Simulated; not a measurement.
# Cl₃F₂HMoO: a spread of methods and bases

Aim: run Cl₃F₂HMoO under a spread of inputs, and see what each costs and gives.

Program: an electronic-structure code, Gaussian basis. Level of theory: the settings change from run to run. These are calculated values, not measurements.

## Step 1: The molecule

The structure was relaxed beforehand with PBE0-D4 in a triple-zeta def2 set. Mo takes a core potential in def2 sets; no spin-orbit term is included.

SMILES `[OH][Mo]([F])([F])([Cl])([Cl])[Cl]`, 8 atoms, charge 0, spin multiplicity 1.

Atoms are counted from 1 here; the program's logs count them from 0.

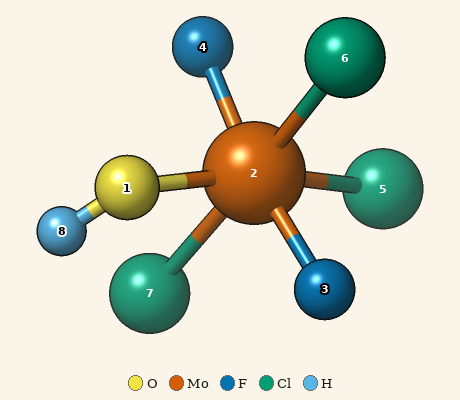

The structure; colours as in the key; atoms are numbered from 1 in the order of the file.

## Step 2: r2SCAN0/def2-TZVP

Set apart from the defaults: atoms shaken by 0.03 Å, D3(BJ) with three-body dispersion.

Input file in.yaml:

```yaml
crystal:
  periodic: [false, false, false]
  atoms:
    - {symbol: O, position_ang: [-0.344017, -1.452450, 0.478406]}
    - {symbol: Mo, position_ang: [-0.099647, 0.312797, 0.055293]}
    - {symbol: F, position_ang: [1.099955, 0.618720, 1.341861]}
    - {symbol: F, position_ang: [-1.419569, 0.227327, -1.230480]}
    - {symbol: Cl, position_ang: [0.703357, 2.209385, -0.983456]}
    - {symbol: Cl, position_ang: [-1.654577, 1.105203, 1.479593]}
    - {symbol: Cl, position_ang: [1.510813, -0.735818, -1.353131]}
    - {symbol: H, position_ang: [0.170880, -2.222434, 0.126410]}
basis:
  gaussian: {orbitals: def2-TZVP}
hamiltonian: {xc: {name: r2SCAN0}, dispersion: d3bjatm}
output: {forces: true}
```

Started as:

```console
$ dft run in.yaml --threads 4 --pin off --events-out ev --progress --plain --max-ram 11315MiB
```

The log of the run:

```text
Functional definition: r2SCAN0
  name "r2SCAN0"
  cite "Bursch, Neugebauer, Ehlert & Grimme, J. Chem. Phys. 156, 134105 (2022) doi:10.1063/5.0086040"
  cite "Furness, Kaplan, Ning, Perdew & Sun, J. Phys. Chem. Lett. 11, 8208 (2020) doi:10.1021/acs.jpclett.0c02405"
  cite "Furness, Kaplan, Ning, Perdew & Sun, J. Phys. Chem. Lett. 11, 9248 (2020) doi:10.1021/acs.jpclett.0c03077"
  parent r2scan
  parameter a = 0.25
  parameter k0 = 0.174
  parameter k1 = 0.065
  parameter a1 = 4.9479
  exchange = (1 - a)*r2scan_x(k0 = k0, k1 = k1, a1 = a1) + a*exact_x
  correlation = r2scan_c
1689 factors; their error is unknown
mean field evaluation 1: about -46910.0186 eV, gradient 8.6e1 eV
mean field evaluation 2: about -46682.7580 eV, gradient 3.4e2 eV
mean field evaluation 4: about -46920.5057 eV, gradient 3.7e1 eV
mean field evaluation 8: about -46922.8508 eV, gradient 4.2e-1 eV
mean field evaluation 16: about -46923.0547 eV, gradient 1.8e-2 eV
mean field -46923.05466824 eV, -1724.3904534689 hartree, gradient 8.0e-5 eV, S^2 0.000000; 0 other end points of the search recorded, 0 dependent functions left out
the calculation of the forces begins
reference -46923.05468254 eV, -1724.3904539946 hartree; 46, 46 occupied and 204, 204 virtual orbitals, 1689 factors
Total energy: -46923.16603896 eV, -1724.3945462676 hartree
Atom 0 at    -0.344017    -1.452450     0.478406 Å, force     0.744907    -0.575452    -0.294542 eV/Å
Atom 1 at    -0.099647     0.312797     0.055293 Å, force    -0.667844    -0.544780    -1.676514 eV/Å
Atom 2 at     1.099955     0.618720     1.341861 Å, force     0.798488     0.164914     0.860382 eV/Å
Atom 3 at    -1.419569     0.227327    -1.230480 Å, force     0.375922     0.253627     0.330939 eV/Å
Atom 4 at     0.703357     2.209385    -0.983456 Å, force    -0.422337    -0.632258     0.360534 eV/Å
Atom 5 at    -1.654577     1.105203     1.479593 Å, force    -0.002503     0.054833    -0.106326 eV/Å
Atom 6 at     1.510813    -0.735818    -1.353131 Å, force    -0.146794     0.160413     0.140594 eV/Å
Atom 7 at     0.170880    -2.222434     0.126410 Å, force    -0.679839     1.118704     0.384933 eV/Å
Dipole moment:    -0.063506    -0.310887     0.230269 e Å
```

Run time: 17 s. Hardware: 4 threads of Arm Neoverse V1, shared host; peak memory 1 GiB.

Largest force 1.885 eV/Å, dipole 1.88 D.

## Step 3: B3LYP5/def2-TZVP

Options: multiplicity 3, atoms shaken by 0.08 Å, high accuracy.

Input file in.yaml:

```yaml
crystal:
  periodic: [false, false, false]
  atoms:
    - {symbol: O, position_ang: [-0.208932, -1.426932, 0.624890]}
    - {symbol: Mo, position_ang: [-0.120953, 0.250441, 0.215999]}
    - {symbol: F, position_ang: [1.139462, 0.586696, 1.365585]}
    - {symbol: F, position_ang: [-1.303074, 0.265198, -1.295090]}
    - {symbol: Cl, position_ang: [0.753573, 2.214376, -0.993477]}
    - {symbol: Cl, position_ang: [-1.681479, 1.205318, 1.455416]}
    - {symbol: Cl, position_ang: [1.587861, -0.736242, -1.371234]}
    - {symbol: H, position_ang: [0.228542, -2.302641, 0.127639]}
basis:
  gaussian: {orbitals: def2-TZVP}
magnetization: {spin_polarized: true, initial_magnetization: 2}
hamiltonian: {xc: {name: B3LYP5}}
accuracy: high
```

Same command.

The log of the run:

```text
Functional definition: B3LYP5
  name "B3LYP5"
  cite "Stephens, Devlin, Chabalowski & Frisch, J. Phys. Chem. 98, 11623 (1994) doi:10.1021/j100096a001"
  cite "Becke, Phys. Rev. A 38, 3098 (1988) doi:10.1103/PhysRevA.38.3098"
  cite "Lee, Yang & Parr, Phys. Rev. B 37, 785 (1988) doi:10.1103/PhysRevB.37.785"
  cite "Vosko, Wilk & Nusair, Can. J. Phys. 58, 1200 (1980) doi:10.1139/p80-159"
  parameter a0 = 0.2
  parameter ax = 0.72
  parameter ac = 0.81
  exchange = (1 - a0 - ax)*slater_x + ax*b88_x + a0*exact_x
  correlation = (1 - ac)*vwn5_c + ac*lyp_c
4308 factors; integrals over basis functions are off by at most 4.0e-8 eV
mean field evaluation 1: about -46910.4684 eV, gradient 5.8e1 eV
mean field evaluation 2: about -46755.1102 eV, gradient 2.1e2 eV
mean field evaluation 4: about -46918.4650 eV, gradient 2.3e1 eV
mean field evaluation 8: about -46920.5815 eV, gradient 1.0e0 eV
mean field evaluation 16: about -46920.7948 eV, gradient 5.6e-2 eV
mean field evaluation 32: about -46920.7982 eV, gradient 1.4e-7 eV
mean field -46920.79818984 eV, -1724.3075294173 hartree, gradient 1.2e-8 eV, S^2 2.007681; 6 other end points of the search recorded, 0 dependent functions left out
reference -46920.79823828 eV, -1724.3075311973 hartree; 47, 45 occupied and 203, 205 virtual orbitals, 4308 factors
Total energy: -46920.79823828 eV, -1724.3075311973 hartree
```

Run time: 98 s. Hardware: 4 threads of Arm Neoverse V1, shared host; peak memory 2.5 GiB.

⟨S²⟩ 2.008.

## Step 4: r2SCAN/def2-mTZVPP

Set apart from the defaults: rVV10 dispersion.

Input file in.yaml:

```yaml
crystal:
  periodic: [false, false, false]
  atoms:
    - {symbol: O, position_ang: [-0.330643, -1.463351, 0.508332]}
    - {symbol: Mo, position_ang: [-0.084861, 0.288223, 0.043273]}
    - {symbol: F, position_ang: [1.129273, 0.578292, 1.388260]}
    - {symbol: F, position_ang: [-1.389295, 0.232268, -1.246129]}
    - {symbol: Cl, position_ang: [0.669800, 2.185236, -0.927388]}
    - {symbol: Cl, position_ang: [-1.652520, 1.136282, 1.430667]}
    - {symbol: Cl, position_ang: [1.514488, -0.730047, -1.351899]}
    - {symbol: H, position_ang: [0.143757, -2.226894, 0.154884]}
basis:
  gaussian: {orbitals: def2-mTZVPP}
hamiltonian: {xc: {name: r2SCAN}, dispersion: rvv10}
output: {forces: true}
```

The command is unchanged.

The log of the run:

```text
Functional definition: r2SCAN+rVV10
  name "r2SCAN+rVV10"
  cite "Furness, Kaplan, Ning, Perdew & Sun, J. Phys. Chem. Lett. 11, 8208 (2020) doi:10.1021/acs.jpclett.0c02405"
  cite "Furness, Kaplan, Ning, Perdew & Sun, J. Phys. Chem. Lett. 11, 9248 (2020) doi:10.1021/acs.jpclett.0c03077"
  cite "Vydrov & Van Voorhis, J. Chem. Phys. 133, 244103 (2010) doi:10.1063/1.3521275"
  cite "Sabatini, Gorni & de Gironcoli, Phys. Rev. B 87, 041108(R) (2013) doi:10.1103/PhysRevB.87.041108"
  cite "Ning et al., Phys. Rev. B 106, 075422 (2022) doi:10.1103/PhysRevB.106.075422"
  parent "r2scan"
  parameter k0 = 0.174
  parameter k1 = 0.065
  parameter a1 = 4.9479
  exchange = r2scan_x(k0 = k0, k1 = k1, a1 = a1)
  correlation = r2scan_c + rvv10(11.95, 0.0093)
1594 factors; their error is unknown
mean field evaluation 1: about -46909.9318 eV, gradient 8.7e1 eV
mean field evaluation 2: about -46638.8098 eV, gradient 3.5e2 eV
mean field evaluation 4: about -46905.8875 eV, gradient 9.4e1 eV
mean field evaluation 8: about -46922.5054 eV, gradient 1.2e0 eV
mean field evaluation 16: about -46922.4975 eV, gradient 4.4e-3 eV
mean field -46922.49748152 eV, -1724.3699772347 hartree, gradient 7.1e-5 eV, S^2 0.000000; 0 other end points of the search recorded, 0 dependent functions left out
the calculation of the forces begins
reference -46922.49749987 eV, -1724.3699779091 hartree; 46, 46 occupied and 145, 145 virtual orbitals, 1594 factors
Total energy: -46922.49749987 eV, -1724.3699779091 hartree
Atom 0 at    -0.330643    -1.463351     0.508332 Å, force    -0.328294    -0.913706     0.433599 eV/Å
Atom 1 at    -0.084861     0.288223     0.043273 Å, force     0.167311     0.328746    -0.202584 eV/Å
Atom 2 at     1.129273     0.578292     1.388260 Å, force     0.704474     0.160808     0.792983 eV/Å
Atom 3 at    -1.389295     0.232268    -1.246129 Å, force    -0.768379    -0.041642    -0.747644 eV/Å
Atom 4 at     0.669800     2.185236    -0.927388 Å, force     0.200700     0.642299    -0.276306 eV/Å
Atom 5 at    -1.652520     1.136282     1.430667 Å, force    -0.475319     0.247961     0.421795 eV/Å
Atom 6 at     1.514488    -0.730047    -1.351899 Å, force     0.375852    -0.267607    -0.324310 eV/Å
Atom 7 at     0.143757    -2.226894     0.154884 Å, force     0.123656    -0.156860    -0.097532 eV/Å
Dipole moment:    -0.085135    -0.329609     0.124597 e Å
```

Wall time 13 s (4 threads of Arm Neoverse V1, shared host).

Largest force 1.073 eV/Å, dipole 1.74 D.

## Step 5: CAM-B3LYP/def2-SVP

Edit in.yaml of step 4 so:

```diff
@@ -12,4 +12,3 @@
 basis:
-  gaussian: {orbitals: def2-mTZVPP}
-hamiltonian: {xc: {name: r2SCAN}, dispersion: rvv10}
-output: {forces: true}
+  gaussian: {orbitals: def2-SVP}
+hamiltonian: {xc: {name: CAM-B3LYP}}
```

Launched as before.

The log of the run:

```text
Functional definition: CAM-B3LYP
  name "CAM-B3LYP"
  cite "Yanai, Tew & Handy, Chem. Phys. Lett. 393, 51 (2004) doi:10.1016/j.cplett.2004.06.011"
  cite "Iikura, Tsuneda, Yanai & Hirao, J. Chem. Phys. 115, 3540 (2001) doi:10.1063/1.1383587"
  cite "Becke, Phys. Rev. A 38, 3098 (1988) doi:10.1103/PhysRevA.38.3098"
  cite "Lee, Yang & Parr, Phys. Rev. B 37, 785 (1988) doi:10.1103/PhysRevB.37.785"
  cite "Vosko, Wilk & Nusair, Can. J. Phys. 58, 1200 (1980) doi:10.1139/p80-159"
  parameter alpha = 0.19
  parameter beta = 0.46
  parameter omega = 0.33/bohr
  parameter ac = 0.81
  # Exact exchange under (alpha + beta erf(omega r))/r, Becke's under what is left of 1/r.
  exchange = (1 - alpha - beta)*b88_x + beta*b88_x_sr(omega) + alpha*exact_x + beta*exact_x_lr(omega)
  correlation = (1 - ac)*vwn5_c + ac*lyp_c
1238 factors; integrals over basis functions are off by at most 8.3e-4 eV
345 factors; integrals over basis functions are off by at most 5.9e-6 eV
mean field evaluation 1: about -46890.7369 eV, gradient 8.4e1 eV
mean field evaluation 2: about -46731.6128 eV, gradient 2.9e2 eV
mean field evaluation 4: about -46904.5413 eV, gradient 2.2e1 eV
mean field evaluation 8: about -46905.3789 eV, gradient 9.4e-1 eV
mean field evaluation 16: about -46905.5797 eV, gradient 1.8e-3 eV
mean field -46905.57966134 eV, -1723.7482588103 hartree, gradient 2.6e-5 eV, S^2 0.000000; 0 other end points of the search recorded, 0 dependent functions left out
reference -46905.57982252 eV, -1723.7482647336 hartree; 46, 46 occupied and 86, 86 virtual orbitals, 1238 factors
Total energy: -46905.57982252 eV, -1723.7482647336 hartree
```

It took 3.6 s on 4 threads of Arm Neoverse V1, shared host.

## Step 6: revPBE/def2-SVP

This run has multiplicity 3.

Edit in.yaml of step 5 so:

```diff
@@ -13,2 +13,3 @@
   gaussian: {orbitals: def2-SVP}
-hamiltonian: {xc: {name: CAM-B3LYP}}
+magnetization: {spin_polarized: true, initial_magnetization: 2}
+hamiltonian: {xc: {name: revPBE}}
```

Same command.

The log of the run:

```text
Functional definition: revPBE
  name "revPBE"
  cite "Zhang & Yang, Phys. Rev. Lett. 80, 890 (1998) doi:10.1103/PhysRevLett.80.890"
  cite "Perdew, Burke & Ernzerhof, Phys. Rev. Lett. 77, 3865 (1996) doi:10.1103/PhysRevLett.77.3865"
  parameter kappa = 1.245
  parameter beta = 0.06672455060314922
  exchange = pbe_x(kappa = kappa, mu = beta*pi^2/3)
  correlation = pbe_c(beta = beta)
1385 factors; their error is unknown
mean field evaluation 1: about -46889.4168 eV, gradient 5.2e1 eV
mean field evaluation 2: about -46696.6475 eV, gradient 1.9e2 eV
mean field evaluation 4: about -46882.2157 eV, gradient 5.8e1 eV
mean field evaluation 8: about -46899.1221 eV, gradient 7.9e-2 eV
mean field evaluation 16: about -46896.6477 eV, gradient 1.5e1 eV
mean field evaluation 32: about -46895.7293 eV, gradient 1.4e1 eV
mean field evaluation 64: about -46898.4498 eV, gradient 5.4e-1 eV
mean field evaluation 96: about -46898.6869 eV, gradient 2.4e0 eV
mean field -46899.12211948 eV, -1723.5109485243 hartree, gradient 1.2e-5 eV, S^2 2.003029; 10 other end points of the search recorded, 0 dependent functions left out
reference -46899.12221153 eV, -1723.5109519070 hartree; 47, 45 occupied and 85, 87 virtual orbitals, 1385 factors
Total energy: -46899.12221153 eV, -1723.5109519070 hartree
```

Run time: 19 s. Hardware: 4 threads of Arm Neoverse V1, shared host.

⟨S²⟩ 2.003.

(Part 1 of 2 ends here.)
